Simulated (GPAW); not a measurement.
# Al K ELNES/XANES of AlP (F-43m) from DFT, part 4 of 4

How does the Al K edge of AlP (F-43m) move when the bonds are compressed or stretched?

GPAW 26.7.0; X-ray absorption from dipole matrix elements to empty bands, plane-wave PAW LDA.

So far. Step 8 (Spectrum with FCH, Al atom 2): Against the first run the r.m.s. difference is 4 %. The highest intensity below 16 eV goes from 3.2 eV (2.28) to 3.3 eV (2.20). Step 10 (Spectrum with FCH, Al atom 2): The scaled spectrum changes by 3 % r.m.s. The highest intensity below 16 eV goes from 3.2 eV (2.28) to 3.1 eV (2.37).

The database entry behind the starting cell differs from later determinations by our own check (0.1 to 0.3 % short, probably kX units), so it need not match the best structure at ambient conditions.

## 12. Spectrum with FCH, Al atom 2

Shorter bonds are expected to push antibonding states and scattering resonances up, and longer ones down; the cell is scaled to test that.

Changed against the first core-hole run: volume scale from 1 to 1.06.

File xas.py:

```python
import numpy as np
from ase import Atoms
from ase.parallel import parprint, paropen
from gpaw import GPAW, PW, FermiDirac, Mixer, MixerDif, setup_paths
from gpaw.test import gen
setup_paths.insert(0, '.')
gen('Al', name='fch1s', xcname='LDA', corehole=(1, 0, 1), write_xml=True)
from gpaw.mpi import world
world.barrier()

atoms = Atoms('P4Al4',
    cell=[[0, -5.5579095, 0],
     [-5.5579095, 0, 0],
     [0, 0, -5.5579095]],
    scaled_positions=[[0.25, 0.25, 0.25],
     [0.75, 0.25, 0.75],
     [0.25, 0.75, 0.75],
     [0.75, 0.75, 0.25],
     [0, 0, 0],
     [0.5, 0, 0.5],
     [0, 0.5, 0.5],
     [0.5, 0.5, 0]],
    pbc=True)
atoms.calc = calc = GPAW(legacy_gpaw=True, mode=PW(430, force_complex_dtype=True), xc='LDA', setups={4: 'fch1s'},
    kpts={'size': (3, 3, 3), 'gamma': True}, occupations=FermiDirac(0.02),
    charge=0, mixer=Mixer(0.1, 5, 50), maxiter=150,
    convergence={'density': 0.0001, 'eigenstates': 1e-6}, txt='scf.txt')
energy = atoms.get_potential_energy() + calc.get_reference_energy()
ef = calc.get_fermi_level()
out = dict(energy=energy, fermi=ef, forces=atoms.get_forces().tolist())
parprint(f'all-electron energy {energy:.4f} eV, Fermi level {ef:.4f} eV')
ev = np.array([[calc.get_eigenvalues(k, s) for k in range(len(calc.get_ibz_k_points()))] for s in range(calc.get_number_of_spins())])
out['homo'], out['lumo'], out['counts'] = ev[ev < ef].max(), ev[ev > ef].min(), sorted(set((ev < ef).sum((0, 2)).tolist()))
out['filled'] = (ev[:, 0] < ef).sum(1).tolist()

from ase.units import Ha
from gpaw.xas import dipole_matrix_elements
nb = int(calc.get_number_of_electrons() / 2) + 105
top, nb = nb, nb + 8 + nb // 12
nscf = calc.fixed_density(kpts={'size': (5, 5, 5), 'gamma': True}, nbands=nb,
    convergence={'bands': top, 'eigenstates': 5e-3}, maxiter=60, txt='nscf.txt')
cell = atoms.cell.array
ops = [cell.T @ U.T @ np.linalg.inv(cell.T) for U in nscf.wfs.kd.symmetry.op_scc]
filled = [16]  # bands filled in the ground state, by spin
E = np.arange(-6, 34, 0.1)
fwhm = np.interp(E, [4, 25], [0.9, 3.5])
Y, X, zero, highest = 0, 0, 1e9, 1e9
for spin in range(nscf.get_number_of_spins()):
    wfs = nscf.wfs
    mine = wfs.bd.get_slice()  # this rank's bands
    A = dipole_matrix_elements(wfs.setups[4])
    eps = np.zeros((wfs.kd.nibzkpts, nb))
    d = np.zeros((3, A.shape[1], wfs.kd.nibzkpts, nb), complex)
    for kpt in wfs.kpt_u:
        if kpt.s == spin and 4 in kpt.P_ani:
            eps[kpt.k, mine] = kpt.eps_n * Ha
            d[:, :, kpt.k, mine] = (kpt.weight * wfs.nspins / 2) ** 0.5 * np.inner(A, kpt.P_ani[4])
    world.sum(eps)
    world.sum(d)
    T = np.einsum('amkn,bmkn->abkn', d, d.conj()).real
    T = sum(np.einsum('ai,ijkn,bj->abkn', R, T, R) for R in ops) / len(ops)
    empty = np.ones_like(eps, bool) & (np.arange(nb) >= filled[spin])
    zero, highest = min(zero, eps[empty].min()), min(highest, eps[:, top - 1].min())
    lines = [(eps, T, empty)] if spin == 0 else lines + [(eps, T, empty)]
for eps, T, empty in lines:
    f = np.einsum('aakn->akn', T).reshape(3, -1)
    x = eps.ravel() - zero
    w = np.interp(x, E, fwhm) / 2.35482
    g = np.exp(-0.5 * ((E[:, None] - x) / w) ** 2) / (w * (2 * np.pi) ** 0.5)
    Y = Y + (f * empty.ravel()) @ g.T
    X = X + (f * ~empty.ravel()) @ g.T
out.update(E=E.round(2).tolist(), xas=Y.tolist(), xes=X.tolist(), zero=zero, valid=highest - zero, nk=len(eps), nb=nb)
for i in range(0, len(E), 10):
    parprint(f'{E[i]:7.2f}', *(f'{v:10.3e}' for v in Y[:, i]))
import json
with paropen('out.json', 'w') as f:
    json.dump(out, f)
```

Run with:

```sh
OMP_NUM_THREADS=1 mpirun -n 4 gpaw python xas.py
```

Numbers of over 12 decimals in the logs are rounded to 6 here.

The log of the run:

```text
Input parameters:
  convergence: {density: 0.0001,
                eigenstates: 1e-06}
  kpts: {gamma: True,
         size: (3, 3, 3)}
  maxiter: 150
  mixer: {backend: pulay,
          beta: 0.1,
          method: separate,
          nmaxold: 5,
          weight: 50}
  mode: {ecut: 430.0,
         force_complex_dtype: True,
         name: pw}
  occupations: {fixmagmom: False,
                name: fermi-dirac,
[...]
*p    :     0.562239
*d    :     0.000000
--------------------------------

Diagonalizing with gridspacing h=0.050

state   all-electron     PAW
-------------------------------
3s:      -0.683483    -0.683641
3p:      -0.437761    -0.437937
*d:                   -0.137096
*f:                   -0.021062
-------------------------------
all-electron energy -61889.9421 eV, Fermi level 4.0591 eV
[...]
32.00  4.370e-06  4.370e-06  4.370e-06
  33.00  4.291e-06  4.291e-06  4.291e-06
[key lines of the parts left out:]
Converged after 18 iterations.
Dipole moment: (0.000000, 0.000000, 0.000000) |e|*Ang
Free energy:    -58.872264
Fermi level: 4.05905
```

The job ended after 25 s (4 MPI ranks of Arm Neoverse V1, shared host; peak memory 0.24 GiB; 100 s of CPU time).

```
E (eV)  first run  this run
  -2.0       0.00      0.00
  -1.0       0.00      0.00
   0.0       0.17      0.15
   1.0       1.00      1.02
   2.0       1.31      1.38
   3.0       2.24      2.45
   4.0       1.55      1.57
   5.0       0.79      0.81
   6.0       0.77      0.77
   7.0       0.90      0.98
   8.0       0.84      0.78
   9.0       0.87      0.91
  10.0       0.96      0.98
  11.0       0.98      1.01
  12.0       1.04      1.05
  13.0       1.04      0.95
  14.0       0.92      0.82
  15.0       0.86      0.81
  16.0       0.86      0.82
  17.0       0.86      0.85
  18.0       0.87      0.84
  19.0       0.83      0.78
  20.0       0.76      0.73
  21.0       0.72      0.70
  22.0       0.68      0.67
  23.0       0.66      0.68
  24.0       0.68      0.71
  25.0       0.72      0.72
  26.0       0.74      0.72
  27.0       0.74      0.72
  28.0       0.73      0.70
  29.0       0.71      0.65
```

Against the first run the r.m.s. difference is 6 %. The highest intensity below 16 eV goes from 3.2 eV (2.28) to 3.1 eV (2.46).

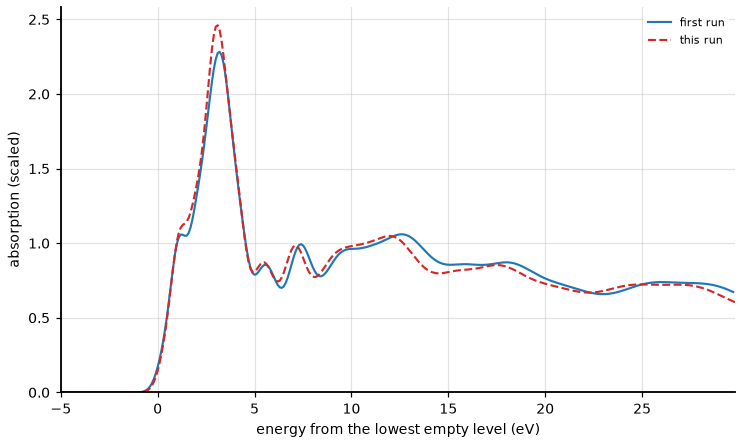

The effect of the change (volume scale from 1 to 1.06).

The photon energy of the zero moves by +0.07 eV.

## 13. The volumes side by side

```
volume  nearest distance (Å)  shift of the zero (eV)  maximum 1 (eV above own zero)  maximum 2 (eV above own zero)  maximum 3 (eV above own zero)  maximum 4 (eV above own zero)
  0.94                 2.312                   -0.22                            3.4                            5.8                            7.8                           13.4
  0.97                 2.337                   -0.07                            3.3                            5.6                            7.6                           13.0
     1                 2.360                   +0.00                            3.2                            5.6                            7.4                           12.6
  1.03                 2.384                   +0.05                            3.1                            5.5                            7.2                           12.3
  1.06                 2.407                   +0.07                            3.1                            5.5                            7.1                           12.0
```

The curves, each shifted by its zero's change so that they share one photon-energy axis, counted from the zero at V × 1:

```
E (eV)  V × 0.94  V × 0.97  V × 1  V × 1.03  V × 1.06
  -2.0      0.00      0.00   0.00      0.00      0.00
  -1.0      0.00      0.00   0.00      0.00      0.00
   0.0      0.25      0.21   0.17      0.14      0.12
   1.0      0.99      1.00   1.00      0.98      0.96
   2.0      1.33      1.31   1.31      1.32      1.34
   3.0      2.08      2.15   2.24      2.32      2.41
   4.0      1.44      1.49   1.55      1.60      1.65
   5.0      0.79      0.79   0.79      0.80      0.81
   6.0      0.77      0.77   0.77      0.78      0.79
   7.0      0.80      0.85   0.90      0.94      0.96
   8.0      0.92      0.88   0.84      0.81      0.79
   9.0      0.82      0.84   0.87      0.88      0.90
  10.0      0.96      0.96   0.96      0.97      0.98
  11.0      0.96      0.97   0.98      1.00      1.01
  12.0      1.01      1.02   1.04      1.05      1.05
  13.0      1.07      1.06   1.04      1.01      0.96
  14.0      1.03      0.98   0.92      0.87      0.82
  15.0      0.94      0.89   0.86      0.83      0.80
  16.0      0.92      0.89   0.86      0.84      0.82
  17.0      0.90      0.87   0.86      0.85      0.84
  18.0      0.90      0.88   0.87      0.86      0.85
  19.0      0.89      0.86   0.83      0.81      0.78
  20.0      0.82      0.79   0.76      0.75      0.73
  21.0      0.76      0.74   0.72      0.71      0.70
  22.0      0.71      0.69   0.68      0.67      0.67
  23.0      0.66      0.66   0.66      0.67      0.68
  24.0      0.65      0.66   0.68      0.70      0.71
  25.0      0.69      0.71   0.72      0.73      0.72
  26.0      0.75      0.75   0.74      0.73      0.72
  27.0      0.77      0.75   0.74      0.73      0.72
  28.0      0.76      0.74   0.73      0.72      0.71
  29.0      0.75      0.73   0.71      0.68      0.66
```

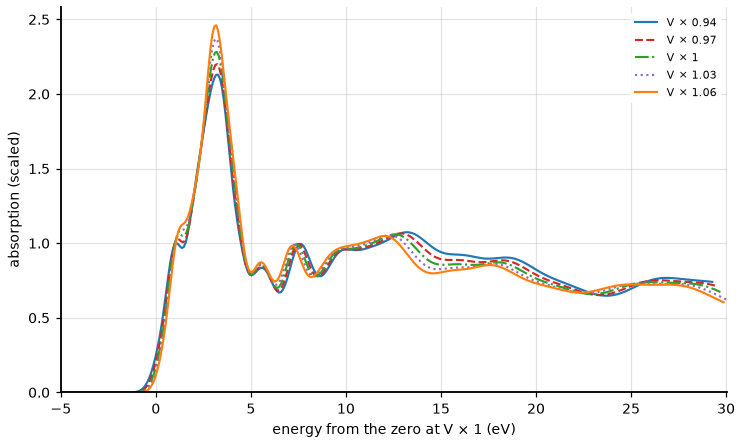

The edge at each volume, on one photon-energy scale.

## 14. Outcome

| Quantity | Value |
| --- | --- |
| absorber and edge | Al K, atom 2 of the ground-state input (counted from 1) |
| surroundings | 4 P at 2.36 Å (tetrahedral, site symmetry -43m) |
| highest intensity below 16 eV | 3.2 eV above the zero, height 2.28 |
| photon energy of the zero, with the added terms | 1550.4 eV (raw 1564.3 eV; LDA puts this hole about 7 eV below PBE, itself good to a few eV) |

In words: From V × 0.94 to V × 1.06 the nearest distance grows by 0.094 Å and the zero moves by +0.30 eV. Above their own zero, the maxima move from 3.4 to 3.1 eV, from 5.8 to 5.5 eV, from 7.8 to 7.1 eV and from 13.4 to 12.0 eV. The one highest in energy moves most, in the direction that the rule ΔE·R² ≈ constant for scattering resonances gives. The Al K edge of atom 2, with 4 P at 2.36 Å (tetrahedral, site symmetry -43m), has its highest intensity of the first 16 eV at 3.2 eV above the zero, near 1554 eV in photon energy (LDA puts this hole about 7 eV below PBE, itself good to a few eV), 2.3 times the mean level of the first 20 eV (Gaussian full width 0.9 eV up to 4 eV, rising linearly to 3.5 eV at 25 eV). The holes are only 5.5 Å apart, so the shape is probably not converged with cell size; no larger cell was run here. The mesh is coarse (0.23 Å⁻¹ between points), so small maxima may be mesh ripples. Lifetime broadening is put in by hand, and intensities beyond about 20 eV depend on it and on the partial waves; weight that the partial waves miss at high energy is lost. The structure is a published determination, not relaxed.

[Banner, clock and machine lines of the logs are left out without a mark of their own.]

[Logs are printed without paths, hosts, clocks, repeated set-up lines and the standing remarks that a program may print on its own settings, such as how far it seeks lower states.]

[Hosts, paths, dates, database ids (printed as entryN), source tags and the programs' standing remarks are cut or masked in the printed files.]

[Lists of maxima count a maximum above −3 eV only where it reaches 4 % of the highest in the window and stands out from its surroundings by 2 % of it (1.5 % where it reaches 55 %); shoulders and weaker maxima are passed over, and of the rest the first, up to two pre-edge ones and the few strongest are named.]
